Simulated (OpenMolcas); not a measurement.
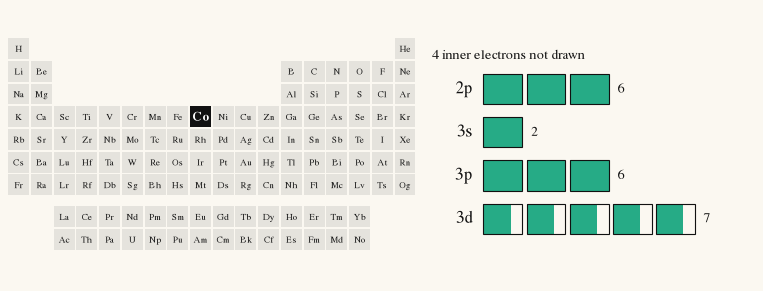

Left, the place of cobalt in the periodic table; right, the outer shells of the leading configuration of the lowest level: a box for each of the 2l + 1 orbitals, shaded by the share of the shell that is filled, with the electron count at the right.

# Multiconfigurational calculation for Co²⁺ (part 1 of 2)

System: Co²⁺, among 4 point charges of −2.5 e at 1.75 Å, tetrahedron (Td), whose field is part of the energies.
Method: state-averaged CASSCF, active space 7 electrons in the shell 3d, basis ANO-RCC-VDZP, DKH2 scalar Hamiltonian, spin-orbit coupling by RASSI with atomic mean-field integrals (OpenMolcas).

**Results in brief**

| quantity | value |
| --- | --- |
| outcome | converged |
| energy of the lowest spin-free term | −1397.13161 hartree |
| energy of the lowest spin-orbit level | −1397.13278 hartree |
| largest spread among components of a term | 0.0 cm⁻¹ |
| hardware | 1 thread of Arm Neoverse V1, 24 GiB of memory available, shared host |
| wall time | 11 s |

**Notes**

Without dynamic correlation the splittings between terms come out too large, often by 20 to 50 %. To bear in mind: point charges lack covalency, field too small at true ligand charges.

**Input file**
```
&GATEWAY
Coord
1

Co 0.0 0.0 0.0
Basis=ANO-RCC-VDZP
Group=NoSym
NoMove
AngMom=0.0 0.0 0.0
AMFI
XField
4 Angstrom 0
1.010363 1.010363 1.010363 -2.500000
1.010363 -1.010363 -1.010363 -2.500000
-1.010363 1.010363 -1.010363 -2.500000
-1.010363 -1.010363 1.010363 -2.500000
&SEWARD
&RASSCF
FileOrb=start.orb
Symmetry=1
Spin=4
nActEl=7 0 0
Inactive=9
Ras2=5
CIRoot=10 10 1
SDav=10
CIMx=300
Iter=120 100
PrWF=0.3
OrbListing=Nothing
MaxOrb=0
>>> COPY $Project.JobIph JOB001
&RASSCF
FileOrb=start.orb
Symmetry=1
Spin=2
nActEl=7 0 0
Inactive=9
Ras2=5
CIRoot=40 40 1
SDav=40
CIMx=300
Iter=120 100
PrWF=0.3
OrbListing=Nothing
MaxOrb=0
>>> COPY $Project.JobIph JOB002
&RASSI
NrOfJobIphs=2 10 40
1 2 3 4 5 6 7 8 9 10
1 2 3 4 5 6 7 8 9 10 11 12 13 14 15 16 17 18 19 20 21 22 23 24 25 26 27
28 29 30 31 32 33 34 35 36 37 38 39 40
IphNames
JOB001
JOB002
EJob
SpinOrbit
DIPRint=1.0
SOCoupling=1000.0
Subsets=2
Property=9
'ANGMOM' 1 'ANGMOM' 2 'ANGMOM' 3 'MLTPL  1' 1 'MLTPL  1' 2 'MLTPL  1' 3
'AMFI' 1 'AMFI' 2 'AMFI' 3
SOProperty=3
'ANGMOM' 1 'ANGMOM' 2 'ANGMOM' 3
```

The file start.orb holds starting orbitals from an earlier step. A driver script formed the levels outside the program, from RASSI's spin-orbit matrix and the active-space energies, averaged over the components of each term or state.

Run as:
```bash
OMP_NUM_THREADS=1 MOLCAS_MEM=1689 MOLCAS_PROJECT=a pymolcas a.inp > a.log  # once for each step of the input, in one work folder
```

**Log (extracts)**
```
--- SEWARD ---
Basis set label: CO.ANO-RCC...5S4P2D1F.

      Electronic valence basis set:
      ------------------
      Associated Effective Charge  27.000000 au
      Associated Actual Charge     27.000000 au
      Nuclear Model: Point charge

      Shell  nPrim  nBasis  Cartesian Spherical Contaminant
         s      21       5        X
         p      15       4        X
         d      10       2                 X
         f       6       1                 X
                  Relativistic Douglas-Kroll-Hess integrals:
                    - DKH order of Hamiltonian: 2
                    - DKH order of Properties : 0
                  Atomic mean-field integrals
--- RASSCF ---
Wave function specifications:
      -----------------------------

      Number of closed shell electrons          18
      Number of electrons in active shells       7
      Max number of holes in RAS1 space          0
      Max nr of electrons in RAS3 space          0
      Number of inactive orbitals                9
      Number of active orbitals                  5
      Number of secondary orbitals              20
      Spin quantum number                      1.5
      State symmetry                             1
Orbital specifications:
      -----------------------

      Symmetry species                           1
                                                 a
      Frozen orbitals                            0
      Inactive orbitals                          9
      Active orbitals                            5
      RAS1 orbitals                              0
      RAS2 orbitals                              5
      RAS3 orbitals                              0
      Secondary orbitals                        20
      Deleted orbitals                           0
      Number of basis functions                 34
      Number of CSFs                            10
      Number of root(s) required                10
      Iter CI   SX   CI       RASSCF       Energy    max ROT     max BLB   max BLB  Level Ln srch  Step   QN
          iter iter root      energy       change     param      element    value   shift minimum  type update
 Nr of preliminary CI iterations:   1
      Total energies have been shifted. Add                -1000.00 au
        1   1    7    0  -396.99890923    0.00E+00  -5.61E-02   11  24 1  2.19E-01*  0.92   0.00    SX    NO
        2   1    7    0  -397.06485585   -6.59E-02*  3.48E-02    9  22 1  1.19E-01*  1.09   0.00    SX    NO
        3   1    7    0  -397.08236947   -1.75E-02* -2.37E-02   10  19 1  5.20E-02*  1.02   0.00    SX    NO
        4   1    6    0  -397.08960090   -7.23E-03*  1.85E-02   10  19 1  3.87E-02*  1.03   0.00    SX    NO
        5   1    6    0  -397.09325741   -3.66E-03*  2.52E-02   13  18 1  2.76E-02*  1.02   2.50    LS   YES
        6   1    7    0  -397.09596368   -2.71E-03* -2.05E-02    9  22 1 -2.80E-02*  1.00   1.45    QN   YES
        7   1    6    0  -397.09726461   -1.30E-03* -1.60E-03   10  23 1 -5.14E-03*  1.00   1.03    QN   YES
        8   1    5    0  -397.09732054   -5.59E-05* -1.66E-03   12  25 1  2.99E-03*  1.00   2.04    LS   YES
        9   1    5    0  -397.09734023   -1.97E-05* -1.08E-03    3  20 1  1.36E-03*  1.00   1.01    QN   YES
       10   1    5    0  -397.09734396   -3.73E-06*  4.08E-05    8  21 1  3.34E-04*  1.00   1.04    QN   YES
       11   1    4    0  -397.09734405   -8.45E-08* -1.95E-05    8  21 1  7.69E-05   1.00   1.33    QN   YES
       12   1    3    0  -397.09734405   -8.73E-09   2.97E-06    5  22 1 -8.51E-06   1.00   1.05    QN   YES
      Convergence after 12 iterations
       13   1    3    0  -397.09734405   -1.07E-10   2.97E-06   10  31 1  2.53E-06   1.00   1.05    QN   YES
      Natural orbitals and occupation numbers for root  1
      sym 1:   1.000000   1.000000   2.000000   1.000000   2.000000
      Natural orbitals and occupation numbers for root  2
      sym 1:   1.171281   1.000000   1.171281   1.828719   1.828719
      Natural orbitals and occupation numbers for root  3
      sym 1:   1.000000   1.829681   1.829681   1.170319   1.170319
::    RASSCF root number  1 Total energy:  -1397.13160923
::    RASSCF root number  2 Total energy:  -1397.12311350
::    RASSCF root number  3 Total energy:  -1397.12311350
::    RASSCF root number  4 Total energy:  -1397.12311350
::    RASSCF root number  5 Total energy:  -1397.11661147
::    RASSCF root number  6 Total energy:  -1397.11661147
::    RASSCF root number  7 Total energy:  -1397.11661147
::    RASSCF root number  8 Total energy:  -1397.04088547
::    RASSCF root number  9 Total energy:  -1397.04088547
::    RASSCF root number 10 Total energy:  -1397.04088547
--- RASSCF ---
Wave function specifications:
      -----------------------------

      Number of closed shell electrons          18
      Number of electrons in active shells       7
      Max number of holes in RAS1 space          0
      Max nr of electrons in RAS3 space          0
      Number of inactive orbitals                9
      Number of active orbitals                  5
      Number of secondary orbitals              20
      Spin quantum number                      0.5
      State symmetry                             1
Orbital specifications:
      -----------------------

      Symmetry species                           1
                                                 a
      Frozen orbitals                            0
      Inactive orbitals                          9
      Active orbitals                            5
      RAS1 orbitals                              0
      RAS2 orbitals                              5
      RAS3 orbitals                              0
      Secondary orbitals                        20
      Deleted orbitals                           0
      Number of basis functions                 34
      Number of CSFs                            40
      Number of root(s) required                40
      Iter CI   SX   CI       RASSCF       Energy    max ROT     max BLB   max BLB  Level Ln srch  Step   QN
          iter iter root      energy       change     param      element    value   shift minimum  type update
 Nr of preliminary CI iterations:   1
      Total energies have been shifted. Add                -1000.00 au
        1   1    6    0  -396.97970947    0.00E+00   4.13E-03   13  26 1 -1.43E-02*  1.00   0.00    SX    NO
        2   1    6    0  -396.98008097   -3.71E-04* -9.44E-04    7  20 1 -1.25E-02*  0.99   0.00    SX    NO
        3   1    6    0  -396.98014313   -6.22E-05*  1.07E-03   13  18 1  2.07E-03*  0.99   0.00    SX    NO
        4   1    6    0  -396.98015827   -1.51E-05*  5.74E-04    7  20 1 -1.83E-03*  0.99   0.00    SX    NO
        5   1    5    0  -396.98016374   -5.47E-06*  1.29E-03   13  18 1  9.74E-04*  0.99   1.92    QN   YES
        6   1    5    0  -396.98016840   -4.67E-06*  2.68E-04    7  20 1  5.86E-04*  0.99   1.16    QN   YES
        7   1    5    0  -396.98016873   -3.29E-07*  5.72E-05    7  20 1  2.30E-04*  0.99   1.36    QN   YES
        8   1    4    0  -396.98016879   -5.48E-08*  1.30E-05   14  27 1  3.47E-05   0.99   1.16    QN   YES
        9   1    4    0  -396.98016879   -3.19E-09  -4.83E-06    7  20 1 -1.02E-05   0.99   1.22    QN   YES
      Convergence after  9 iterations
       10   1    4    0  -396.98016879   -3.21E-10  -4.83E-06    7  20 1 -4.68E-06   0.99   1.22    QN   YES
      Natural orbitals and occupation numbers for root  1
      sym 1:   1.333333   1.333333   1.500000   1.333333   1.500000
      Natural orbitals and occupation numbers for root  2
      sym 1:   1.196361   1.193824   1.792197   1.239526   1.578092
      Natural orbitals and occupation numbers for root  3
      sym 1:   1.239465   1.193790   1.791900   1.196445   1.578400
::    RASSCF root number  1 Total energy:  -1397.04393475
::    RASSCF root number  2 Total energy:  -1397.04337673
::    RASSCF root number  3 Total energy:  -1397.04337673
::    RASSCF root number  4 Total energy:  -1397.04337673
::    RASSCF root number  5 Total energy:  -1397.04230131
::    RASSCF root number  6 Total energy:  -1397.04230131
::    RASSCF root number  7 Total energy:  -1397.03740147
::    RASSCF root number  8 Total energy:  -1397.03740147
::    RASSCF root number  9 Total energy:  -1397.03740147
::    RASSCF root number 10 Total energy:  -1397.01843982
::    RASSCF root number 11 Total energy:  -1397.01843982
::    RASSCF root number 12 Total energy:  -1397.01843982
::    RASSCF root number 13 Total energy:  -1397.01553019
::    RASSCF root number 14 Total energy:  -1397.01553019
::    RASSCF root number 15 Total energy:  -1397.01553019
::    RASSCF root number 16 Total energy:  -1397.01328980
::    RASSCF root number 17 Total energy:  -1397.01328980
::    RASSCF root number 18 Total energy:  -1397.01053143
::    RASSCF root number 19 Total energy:  -1397.01053143
::    RASSCF root number 20 Total energy:  -1397.01053143
::    RASSCF root number 21 Total energy:  -1397.00799670
::    RASSCF root number 22 Total energy:  -1397.00799670
::    RASSCF root number 23 Total energy:  -1397.00799670
::    RASSCF root number 24 Total energy:  -1397.00054844
::    RASSCF root number 25 Total energy:  -1397.00054844
::    RASSCF root number 26 Total energy:  -1397.00054844
::    RASSCF root number 27 Total energy:  -1396.99826228
::    RASSCF root number 28 Total energy:  -1396.99826228
::    RASSCF root number 29 Total energy:  -1396.93722600
::    RASSCF root number 30 Total energy:  -1396.93306132
```

(Continued in part 2.)
